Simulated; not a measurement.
# ClH₂NSi: one molecule under many settings

Aim: run ClH₂NSi under a spread of inputs, and see what each costs and gives.

Method: the settings change from run to run; program: unnamed code, Gaussian basis.

### Step 1. The relaxed structure

The structure was relaxed beforehand with PBE0-D4 in a triple-zeta def2 set.

SMILES `N[Si]Cl`, 5 atoms, charge 0, spin multiplicity 1.

Atoms are counted from 1 here; the program's logs count them from 0.

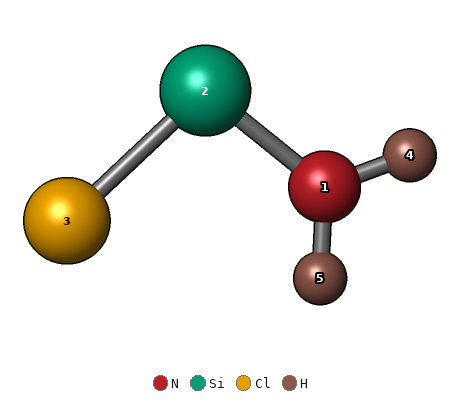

The structure; nitrogen red, silicon teal, chlorine amber, hydrogen brown; atoms are numbered from 1 in the order of the file.

### Step 2. r2SCANh/def2-TZVPD

Options: unrestricted orbitals, D4 dispersion, high accuracy.

Input file in.yaml:

```yaml
crystal:
  periodic: [false, false, false]
  atoms:
    - {symbol: N, position_ang: [-0.148250, 0.583450, -0.233885]}
    - {symbol: Si, position_ang: [-0.116229, -0.341783, 1.192573]}
    - {symbol: Cl, position_ang: [0.648995, -2.124478, 0.377265]}
    - {symbol: H, position_ang: [-0.473349, 1.538615, -0.227367]}
    - {symbol: H, position_ang: [0.138633, 0.270596, -1.149984]}
basis:
  gaussian: {orbitals: def2-TZVPD}
magnetization: {spin_polarized: true, initial_magnetization: 0}
hamiltonian: {xc: {name: r2SCANh}, dispersion: d4}
accuracy: high
```

Started as:

```console
> dft run in.yaml --threads 2 --pin off --events-out ev --progress --plain --max-ram 32768MiB --backend cpu
```

The log of the run:

```text
Functional definition: r2SCANh
  name "r2SCANh"
  cite "Bursch, Neugebauer, Ehlert & Grimme, J. Chem. Phys. 156, 134105 (2022) doi:10.1063/5.0086040"
  cite "Furness, Kaplan, Ning, Perdew & Sun, J. Phys. Chem. Lett. 11, 8208 (2020) doi:10.1021/acs.jpclett.0c02405"
  cite "Furness, Kaplan, Ning, Perdew & Sun, J. Phys. Chem. Lett. 11, 9248 (2020) doi:10.1021/acs.jpclett.0c03077"
  parent r2scan
  parameter a = 0.1
  parameter k0 = 0.174
  parameter k1 = 0.065
  parameter a1 = 4.9479
  exchange = (1 - a)*r2scan_x(k0 = k0, k1 = k1, a1 = a1) + a*exact_x
  correlation = r2scan_c
2260 factors; integrals over basis functions are off by at most 3.8e-9 eV
mean field evaluation 1: about -21915.7351 eV, gradient 4.4e1 eV
mean field evaluation 2: about -21887.9767 eV, gradient 7.7e1 eV
mean field evaluation 4: about -21922.9020 eV, gradient 4.6e0 eV
mean field evaluation 8: about -21923.0288 eV, gradient 3.2e-1 eV
mean field evaluation 16: about -21923.0293 eV, gradient 5.0e-5 eV
mean field -21923.02928634 eV, -805.6564663101 hartree, gradient 2.7e-8 eV, S^2 0.000000; 1 other end points of the search recorded, 0 dependent functions left out
reference -21923.02929269 eV, -805.6564665435 hartree; 20, 20 occupied and 124, 124 virtual orbitals, 2260 factors
Total energy: -21923.05382734 eV, -805.6573681752 hartree
```

Run time: 22 s. Hardware: 2 threads, shared host; peak memory 0.83 GiB.

⟨S²⟩ 0.000.

### Step 3. r2SCAN/ANO-RCC-VTZP

Options: charge +1, multiplicity 2, finite nuclei, D4 dispersion, relativity set to none.

in.yaml, as its differences from that of step 2:

```diff
@@ -9,5 +9,6 @@
 basis:
-  gaussian: {orbitals: def2-TZVPD}
-magnetization: {spin_polarized: true, initial_magnetization: 0}
-hamiltonian: {xc: {name: r2SCANh}, dispersion: d4}
-accuracy: high
+  gaussian: {orbitals: ANO-RCC-VTZP, nuclear_model: gaussian}
+total_charge: 1
+magnetization: {spin_polarized: true, initial_magnetization: 1}
+hamiltonian: {xc: {name: r2SCAN}, dispersion: d4, pseudopotentials: {relativity: none}}
+output: {forces: true}
```

Same command.

The log of the run:

```text
Functional definition: r2SCAN
  name "r2SCAN"
  cite "Furness, Kaplan, Ning, Perdew & Sun, J. Phys. Chem. Lett. 11, 8208 (2020) doi:10.1021/acs.jpclett.0c02405"
  cite "Furness, Kaplan, Ning, Perdew & Sun, J. Phys. Chem. Lett. 11, 9248 (2020) doi:10.1021/acs.jpclett.0c03077"
  parent r2scan
  parameter k0 = 0.174
  parameter k1 = 0.065
  parameter a1 = 4.9479
  exchange = r2scan_x(k0 = k0, k1 = k1, a1 = a1)
  correlation = r2scan_c
1017 factors; their error is unknown
mean field evaluation 1: about -21882.9415 eV, gradient 6.6e1 eV
mean field evaluation 2: about -21822.1878 eV, gradient 1.1e2 eV
mean field evaluation 4: about -21899.7709 eV, gradient 1.0e1 eV
mean field evaluation 8: about -21900.3273 eV, gradient 1.4e-1 eV
mean field evaluation 16: about -21900.3020 eV, gradient 2.3e-3 eV
mean field -21900.30203322 eV, -804.8212551631 hartree, gradient 6.7e-5 eV, S^2 0.760772; 1 other end points of the search recorded, 0 dependent functions left out
the calculation of the forces begins
reference -21900.30204866 eV, -804.8212557305 hartree; 20, 19 occupied and 106, 107 virtual orbitals, 1017 factors
WARN: the results are in doubt because the basis set is contracted for relativity, which is off
Total energy: -21900.32160213 eV, -804.8219743072 hartree
Atom 0 at    -0.148250     0.583450    -0.233885 Å, force    -0.520661     0.413300     1.927462 eV/Å
Atom 1 at    -0.116229    -0.341783     1.192573 Å, force     1.098463    -1.334739    -3.272515 eV/Å
Atom 2 at     0.648995    -2.124478     0.377265 Å, force    -0.624773     0.996890     1.453201 eV/Å
Atom 3 at    -0.473349     1.538615    -0.227367 Å, force    -0.060962     0.239992    -0.103050 eV/Å
Atom 4 at     0.138633     0.270596    -1.149984 Å, force     0.107933    -0.315443    -0.005098 eV/Å
Dipole moment:    -0.303593     0.789094     0.182880 e Å
In doubt: the basis set is contracted for relativity, which is off
```

Wall time 10 s (2 threads, shared host).

Largest force 3.701 eV/Å, ⟨S²⟩ 0.761. The log holds a warning on this run.

### Step 4. wPBEh/aug-cc-pVTZ

This run has atoms shaken by 0.15 Å, a point charge of 0.50 e beside it.

Input file in.yaml:

```yaml
crystal:
  periodic: [false, false, false]
  atoms:
    - {symbol: N, position_ang: [-0.421095, 0.500794, -0.066706]}
    - {symbol: Si, position_ang: [-0.047936, -0.233196, 1.239581]}
    - {symbol: Cl, position_ang: [0.883378, -2.254206, 0.438561]}
    - {symbol: H, position_ang: [-0.408784, 1.345275, -0.401873]}
    - {symbol: H, position_ang: [0.296330, 0.201322, -1.013715]}
basis:
  gaussian: {orbitals: aug-cc-pVTZ, point_charges: [{charge: 0.50, position_ang: [4.591, 0.370, 0.013]}]}
hamiltonian: {xc: {name: wPBEh}}
output: {forces: true}
```

Same command.

The log of the run:

```text
Functional definition: wPBEh
  name "wPBEh"
  cite "Heyd, Scuseria & Ernzerhof, J. Chem. Phys. 118, 8207 (2003) doi:10.1063/1.1564060"
  cite "Krukau, Vydrov, Izmaylov & Scuseria, J. Chem. Phys. 125, 224106 (2006) doi:10.1063/1.2404663"
  cite "Heyd & Scuseria, J. Chem. Phys. 120, 7274 (2004) doi:10.1063/1.1668634"
  cite "Ernzerhof & Perdew, J. Chem. Phys. 109, 3313 (1998) doi:10.1063/1.476928"
  cite "Perdew, Burke & Ernzerhof, Phys. Rev. Lett. 77, 3865 (1996) doi:10.1103/PhysRevLett.77.3865"
  parent pbe
  parameter a = 0.25
  parameter omega = 0.11/bohr
  exchange = wpbe_x - a*pbe_x_sr(omega) + a*exact_x_sr(omega)
  correlation = pbe_c
1063 factors; their error is unknown
72 factors; integrals over basis functions are off by at most 2.2e-5 eV
mean field evaluation 1: about -21906.9784 eV, gradient 6.7e1 eV
mean field evaluation 2: about -21883.7180 eV, gradient 1.1e2 eV
mean field evaluation 4: about -21915.2605 eV, gradient 8.9e0 eV
mean field evaluation 8: about -21915.5333 eV, gradient 2.4e-1 eV
mean field evaluation 16: about -21915.5334 eV, gradient 5.3e-5 eV
mean field -21915.53335107 eV, -805.3809957696 hartree, gradient 5.3e-5 eV, S^2 0.000000; 0 other end points of the search recorded, 0 dependent functions left out
the calculation of the forces begins
reference -21915.53340548 eV, -805.3809977694 hartree; 20, 20 occupied and 172, 172 virtual orbitals, 1063 factors
Total energy: -21915.53340548 eV, -805.3809977694 hartree
Atom 0 at    -0.421095     0.500794    -0.066706 Å, force     2.822109    -3.521292    -8.267104 eV/Å
Atom 1 at    -0.047936    -0.233196     1.239581 Å, force     1.723965    -4.446829     5.643605 eV/Å
Atom 2 at     0.883378    -2.254206     0.438561 Å, force    -0.535529     1.614624     0.370308 eV/Å
Atom 3 at    -0.408784     1.345275    -0.401873 Å, force    -1.231641     6.633956    -1.044299 eV/Å
Atom 4 at     0.296330     0.201322    -1.013715 Å, force    -2.786865    -0.205048     3.276028 eV/Å
Dipole moment:    -0.277220     0.842953    -0.291990 e Å
```

Run time: 6 s. Hardware: 2 threads, shared host.

Largest force 9.419 eV/Å, dipole 4.49 D.

### Step 5. revPBE/cc-pVTZ

This run has charge -1, multiplicity 2, restricted open-shell orbitals, a point charge of 0.50 e beside it, D3(BJ) dispersion.

Input file in.yaml:

```yaml
crystal:
  periodic: [false, false, false]
  atoms:
    - {symbol: N, position_ang: [-0.148250, 0.583450, -0.233885]}
    - {symbol: Si, position_ang: [-0.116229, -0.341783, 1.192573]}
    - {symbol: Cl, position_ang: [0.648995, -2.124478, 0.377265]}
    - {symbol: H, position_ang: [-0.473349, 1.538615, -0.227367]}
    - {symbol: H, position_ang: [0.138633, 0.270596, -1.149984]}
basis:
  gaussian: {orbitals: cc-pVTZ, point_charges: [{charge: 0.50, position_ang: [3.189, 0.952, 0.277]}]}
total_charge: -1
magnetization: {spin_polarized: false, initial_magnetization: 1}
hamiltonian: {xc: {name: revPBE}, dispersion: d3bj}
output: {forces: true}
```

The command is unchanged.

The log of the run:

```text
Functional definition: revPBE
  name "revPBE"
  cite "Zhang & Yang, Phys. Rev. Lett. 80, 890 (1998) doi:10.1103/PhysRevLett.80.890"
  cite "Perdew, Burke & Ernzerhof, Phys. Rev. Lett. 77, 3865 (1996) doi:10.1103/PhysRevLett.77.3865"
  parameter kappa = 1.245
  parameter beta = 0.06672455060314922
  exchange = pbe_x(kappa = kappa, mu = beta*pi^2/3)
  correlation = pbe_c(beta = beta)
843 factors; their error is unknown
mean field evaluation 1: about -21918.9445 eV, gradient 4.3e1 eV
mean field evaluation 2: about -21903.9048 eV, gradient 8.4e1 eV
mean field evaluation 4: about -21922.7829 eV, gradient 4.8e0 eV
mean field evaluation 8: about -21922.8282 eV, gradient 1.6e-1 eV
mean field evaluation 16: about -21922.8282 eV, gradient 3.4e-5 eV
mean field -21922.82823743 eV, -805.6490778990 hartree, gradient 3.4e-5 eV, S^2 0.750000; 1 other end points of the search recorded, 0 dependent functions left out
the calculation of the forces begins
reference -21922.82827775 eV, -805.6490793805 hartree; 21, 20 occupied and 105, 106 virtual orbitals, 843 factors
Total energy: -21923.09245849 eV, -805.6587878437 hartree
Atom 0 at    -0.148250     0.583450    -0.233885 Å, force     0.218725     1.387025    -2.350399 eV/Å
Atom 1 at    -0.116229    -0.341783     1.192573 Å, force    -0.227204     0.313497     3.532251 eV/Å
Atom 2 at     0.648995    -2.124478     0.377265 Å, force     0.753078    -1.583036    -0.939785 eV/Å
Atom 3 at    -0.473349     1.538615    -0.227367 Å, force    -0.152768     0.199399    -0.048964 eV/Å
Atom 4 at     0.138633     0.270596    -1.149984 Å, force    -0.039814    -0.068322    -0.378398 eV/Å
Dipole moment:    -0.116234    -0.055676    -0.707119 e Å
```

Wall time 2.7 s (2 threads, shared host).

Largest force 3.553 eV/Å.

### Step 6. SVWN5/def2-SVP

Set apart from the defaults: high accuracy.

in.yaml, as its differences from that of step 5:

```diff
@@ -9,6 +9,5 @@
 basis:
-  gaussian: {orbitals: cc-pVTZ, point_charges: [{charge: 0.50, position_ang: [3.189, 0.952, 0.277]}]}
-total_charge: -1
-magnetization: {spin_polarized: false, initial_magnetization: 1}
-hamiltonian: {xc: {name: revPBE}, dispersion: d3bj}
+  gaussian: {orbitals: def2-SVP}
+hamiltonian: {xc: {name: SVWN5}}
+accuracy: high
 output: {forces: true}
```

The command is unchanged.

The log of the run:

```text
Functional definition: SVWN5
  name "SVWN5"
  cite "Dirac, Proc. Camb. Phil. Soc. 26, 376 (1930) doi:10.1017/S0305004100016108"
  cite "Slater, Phys. Rev. 81, 385 (1951) doi:10.1103/PhysRev.81.385"
  cite "Vosko, Wilk & Nusair, Can. J. Phys. 58, 1200 (1980) doi:10.1139/p80-159"
  exchange = slater_x
  correlation = vwn5_c
1214 factors; integrals over basis functions are off by at most 3.5e-9 eV
mean field evaluation 1: about -21824.4365 eV, gradient 6.3e1 eV
mean field evaluation 2: about -21777.6746 eV, gradient 1.3e2 eV
mean field evaluation 4: about -21832.2442 eV, gradient 9.8e0 eV
mean field evaluation 8: about -21832.5356 eV, gradient 2.1e-1 eV
mean field evaluation 16: about -21832.5357 eV, gradient 7.1e-6 eV
mean field -21832.53568843 eV, -802.3308879257 hartree, gradient 7.7e-8 eV, S^2 0.000000; 0 other end points of the search recorded, 0 dependent functions left out
the calculation of the forces begins
reference -21832.53569086 eV, -802.3308880151 hartree; 20, 20 occupied and 40, 40 virtual orbitals, 1214 factors
Total energy: -21832.53569086 eV, -802.3308880151 hartree
Atom 0 at    -0.148250     0.583450    -0.233885 Å, force     0.027770    -0.296141     0.367714 eV/Å
Atom 1 at    -0.116229    -0.341783     1.192573 Å, force    -0.041399    -0.128742     0.430766 eV/Å
Atom 2 at     0.648995    -2.124478     0.377265 Å, force     0.026236    -0.032429    -0.077155 eV/Å
Atom 3 at    -0.473349     1.538615    -0.227367 Å, force    -0.264045     0.759550     0.033380 eV/Å
Atom 4 at     0.138633     0.270596    -1.149984 Å, force     0.251437    -0.302239    -0.754705 eV/Å
Dipole moment:    -0.094905     0.480743    -0.344798 e Å
```

Run time: 1.6 s. Hardware: 2 threads, shared host.

Largest force 0.851 eV/Å, dipole 2.88 D.

(Part 1 of 2 ends here.)
